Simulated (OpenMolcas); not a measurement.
**Gd³⁺ among point charges: CASSCF levels and susceptibility**

Aim: the splitting of the states of Gd³⁺ in the field of 8 point charges, its lowest levels with spin-orbit coupling and its magnetic susceptibility.

Program: OpenMolcas 26.06. Level of theory: state-averaged CASSCF, spin-orbit coupling by RASSI with atomic mean-field integrals. These are calculated values, not measurements, unless marked.

## 1. Starting point

* Species: Gd³⁺ (gadolinium, Z = 64, 61 electrons)
* Basis: ANO-RCC-VDZP [7s6p4d2f1g], 68 functions
* Scalar Hamiltonian: DKH2, point nucleus
* Inactive shells: 1s 2s 2p 3s 3p 3d 4s 4p 4d 5s 5p
* Active space: 7 electrons in 7 orbitals (4f)
* Some configurations of this space: 4f⁷
* Orbitals: optimised for the highest spin of each parity, averaged over all roots

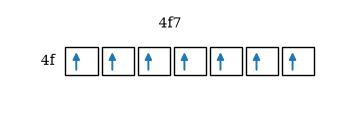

Occupation of the outer shells (arrows by Hund's rule).

The ion sits among 8 point charges of -1.5 e arranged as a hexagonal bipyramid (D6h), 2.46 Å from the ion, with the axial distance 2.362 Å.

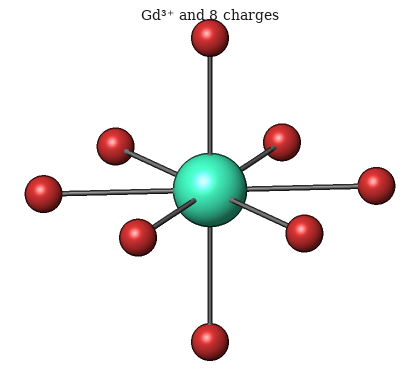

The ion and the point charges (red).

Each step is its own input file, run in one work folder so that later steps find the files of earlier ones. Labels, J, g values, rates, χT and fits are worked out afterwards by a script from the matrices that RASSI stores. The input lists half of the charges; inversion (Group=XYZ) makes the rest.

## 2. One- and two-electron integrals

Input file a.inp:

```
&GATEWAY
Coord
1

Gd 0.0 0.0 0.0
Basis=ANO-RCC-VDZP
Group=XYZ
NoMove
AngMom=0.0 0.0 0.0
AMFI
XField
4 Angstrom 0
2.460000 0.000000 0.000000 -1.500000
1.230000 2.130422 0.000000 -1.500000
1.230000 -2.130422 0.000000 -1.500000
0.000000 0.000000 2.361600 -1.500000
&SEWARD
```

Launch:

```console
OMP_NUM_THREADS=1 MOLCAS_MEM=2252 MOLCAS_PROJECT=a pymolcas a.inp > a.log
```

What it wrote:

```text
Basis set label: GD.ANO-RCC...7S6P4D2F1G.

      Electronic valence basis set:
      ------------------
      Associated Effective Charge  64.000000 au
      Associated Actual Charge     64.000000 au
      Nuclear Model: Point charge

      Shell  nPrim  nBasis  Cartesian Spherical Contaminant
         s      25       7        X
         p      22       6        X
         d      15       4                 X
         f      11       2                 X
         g       4       1                 X
                  Relativistic Douglas-Kroll-Hess integrals:
                    - DKH order of Hamiltonian: 2
                    - DKH order of Properties : 0
                  Atomic mean-field integrals
```

## 3. CASSCF: octets of odd parity, 1 root

Input file a.inp:

```
&RASSCF
FileOrb=start.orb
Symmetry=2
Spin=8
nActEl=7 0 0
Inactive=15 12
Ras2=0 7
CIRoot=1 1 1
SDav=1
CIMx=300
Iter=120 100
PrWF=0.3
OrbListing=Nothing
MaxOrb=0
>>> COPY $Project.JobIph JOB001
```

start.orb holds the contracted functions of the basis, ordered by shell, or the orbitals of the step before.

What it wrote (excerpt; [...] marks lines left out):

```text
[...]
      Number of active orbitals                  7
[...]
      Spin quantum number                      3.5
[...]
      Active orbitals                            0   7
[...]
      Number of CSFs                             1
      Number of root(s) required                 1
[...]
      Convergence after  9 iterations
[...]
      Natural orbitals and occupation numbers for root  1
      sym 2:   1.000000   1.000000   1.000000   1.000000   1.000000   1.000000   1.000000
::    RASSCF root number  1 Total energy: -11268.19020293
```

## 4. Reference wave functions, sextets of odd parity, 48 roots

Input file a.inp:

```
&RASSCF
FileOrb=start.orb
Symmetry=2
Spin=6
nActEl=7 0 0
Inactive=15 12
Ras2=0 7
CIRoot=48 48 1
SDav=48
CIMx=300
Iter=120 100
PrWF=0.3
OrbListing=Nothing
MaxOrb=0
CIOnly
>>> COPY $Project.JobIph JOB002
```

Launch:

```console
OMP_NUM_THREADS=1 MOLCAS_MEM=2252 MOLCAS_PROJECT=a pymolcas a.inp > a.log
```

What it wrote (excerpt; [...] marks lines left out):

```text
[...]
      Number of active orbitals                  7
[...]
      Spin quantum number                      2.5
[...]
      Active orbitals                            0   7
[...]
      Number of CSFs                            48
      Number of root(s) required                48
[...]
      Natural orbitals and occupation numbers for root  1
      sym 2:   0.988175   1.001957   1.009868   0.995011   1.013669   1.015333   0.975987
      Natural orbitals and occupation numbers for root  2
      sym 2:   0.988217   1.011875   1.011357   0.992380   1.012260   1.008045   0.975865
      Natural orbitals and occupation numbers for root  3
      sym 2:   1.059265   1.000000   1.000000   1.000000   1.000000   1.000000   0.940735
::    RASSCF root number  1 Total energy: -11268.00266082
::    RASSCF root number  2 Total energy: -11268.00266082
::    RASSCF root number  3 Total energy: -11268.00233883
[...]
::    RASSCF root number 27 Total energy: -11267.88806985
::    RASSCF root number 28 Total energy: -11267.88781245
::    RASSCF root number 29 Total energy: -11267.88767886
::    RASSCF root number 30 Total energy: -11267.88767362
```

CIOnly: the orbitals of an earlier block are kept, and only the CI is solved.

## 5. State interaction with spin-orbit coupling

Input file a.inp:

```
&RASSI
NrOfJobIphs=2 1 16
1
1 2 3 4 5 6 7 8 9 10 11 12 13 14 15 16
IphNames
JOB001
JOB002
EJob
SpinOrbit
DIPRint=1.0
SOCoupling=1000.0
Subsets=2
Property=9
'ANGMOM' 1 'ANGMOM' 2 'ANGMOM' 3 'MLTPL  1' 1 'MLTPL  1' 2 'MLTPL  1' 3
'AMFI' 1 'AMFI' 2 'AMFI' 3
SOProperty=3
'ANGMOM' 1 'ANGMOM' 2 'ANGMOM' 3
```

What it wrote (excerpt; [...] marks lines left out):

```text
SPIN-FREE ENERGIES:
  (Shifted by EMIN (a.u.) =     -11268.1902029267)
 SF State       Relative EMIN(au)   Rel lowest level(eV)    D:o, cm**(-1)      L_eff
     1             0.0000000000        0.0000000000              0.0000         0.0
     2             0.1875421083        5.1032807451          41160.7351         1.0
     3             0.1875421083        5.1032807451          41160.7351         1.0
     4             0.1878640939        5.1120424218          41231.4028         1.0
     5             0.2003030352        5.4505232572          43961.4348         6.0
     6             0.2003108036        5.4507346455          43963.1398         6.0
     7             0.2003186037        5.4509468986          43964.8517         6.0
     8             0.2003186037        5.4509468986          43964.8517         6.0
     9             0.2003248981        5.4511181780          43966.2332         6.0
    10             0.2003248981        5.4511181780          43966.2332         6.0
[...]
Eigenvalues of complex Hamiltonian:
   -----------------------------------
  (Shifted by EMIN (a.u.) =     -11268.1902029267)
 SO State       Relative EMIN(au)   Rel lowest level(eV)    D:o, cm**(-1)     J-value
     1            -0.0039405449        0.0000000000              0.0000         3.5
     2            -0.0039405449        0.0000000000              0.0000         3.5
     3            -0.0039341789        0.0001732276              1.3972         3.2
     4            -0.0039341789        0.0001732276              1.3972         3.2
     5            -0.0039214719        0.0005190044              4.1861         2.6
     6            -0.0039214719        0.0005190044              4.1861         2.6
     7            -0.0039024737        0.0010359720              8.3557         1.4
     8            -0.0039024737        0.0010359720              8.3557         1.4
     9             0.1868125747        5.1906568171          41865.4706         1.5
    10             0.1868125747        5.1906568171          41865.4706         1.5
    11             0.1871591358        5.2000872243          41941.5320         2.4
[...]
```

Time for these steps: 41 s (1 thread of Arm Neoverse V1, shared host).

Spin-free states:

```
state  degeneracy  E (cm-1)
octet           1         0
```

With spin-orbit coupling:

```csv
E (cm-1),Degeneracy,2S+1,J,abs mJ (%),g
0.0,2,8,3.50,1/2 (100),2.00 7.99 7.99
1.4,2,8,3.50,3/2 (100),0.00 0.00 5.99
4.2,2,8,3.50,5/2 (100),0.00 0.00 9.98
8.4,2,8,3.50,7/2 (100),0.00 0.00 13.98
```

The table of states holds 1 of 12 computed; the rest, higher up, is left out. Principal g values are given for doublets only; a zero marks a field direction without first-order Zeeman splitting.

Powder χT (cm³ K/mol): 7.34 at 2 K, 7.71 at 5 K, 7.81 at 10 K, 7.84 at 20 K, 7.85 at 50 K, 7.85 at 100 K, 7.85 at 150 K, 7.85 at 200 K, 7.85 at 250 K, 7.85 at 300 K.

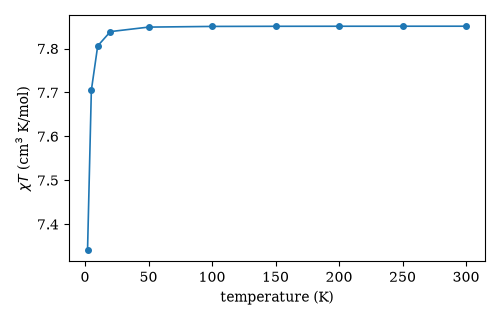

χT against temperature.

Stevens parameters of the J = 7/2 multiplet, 8 cm⁻¹ wide (cm⁻¹): B20 = 2.321e-01, B40 = -6.519e-06.

Orbitals of the lowest block (energies include the constant potential of the surroundings):

```
shell     space  energy (hartree)  mean occupation  ⟨r²⟩ (bohr²)
   1s  inactive        -1851.5749            2.000      0.000621
   2s  inactive         -308.8511            2.000        0.0102
   2p  inactive         -275.0829            6.000       0.00822
   3s  inactive          -69.0028            2.000        0.0677
   3p  inactive          -58.2572            6.000        0.0679
   3d  inactive          -43.7630           10.000        0.0573
   4s  inactive          -13.3956            2.000         0.346
   4p  inactive           -9.7429            6.000         0.389
   4d  inactive           -4.5051           10.000         0.473
   4f      RAS2                              7.000         0.847
   5s  inactive           -0.5302            2.000          2.05
   5p  inactive            0.4745            6.000          2.70
```

## 6. What came out

| quantity | value |
| --- | --- |
| method | CASSCF |
| spin-free ground state | octet, 1-fold in its orbital part |
| lowest level | 2-fold, g = 2.00, 7.99, 7.99 |
| next level | 1.4 cm⁻¹ |
| χT at 300 K | 7.85 cm³ K/mol |
| effective moment at 300 K | 7.92 μB |

**Reading.** The spin-free ground state (octet) comes to 100 % from free-ion S terms and keeps the highest spin of the shell. The sextets rest on orbitals optimised for another spin in at least one step, which raises them against the optimised states. Not all states of the active space went into the spin-orbit step. Terms of lower spin are left out of the spin-orbit mixing, so the small splitting that they give the half-filled shell's ground term is missing or unsound. High states of lower spin are left out of the spin-orbit mixing, and CASSCF puts spin-flip levels too high. Point charges carry no covalency, so the field is a model and not that of real ligands.
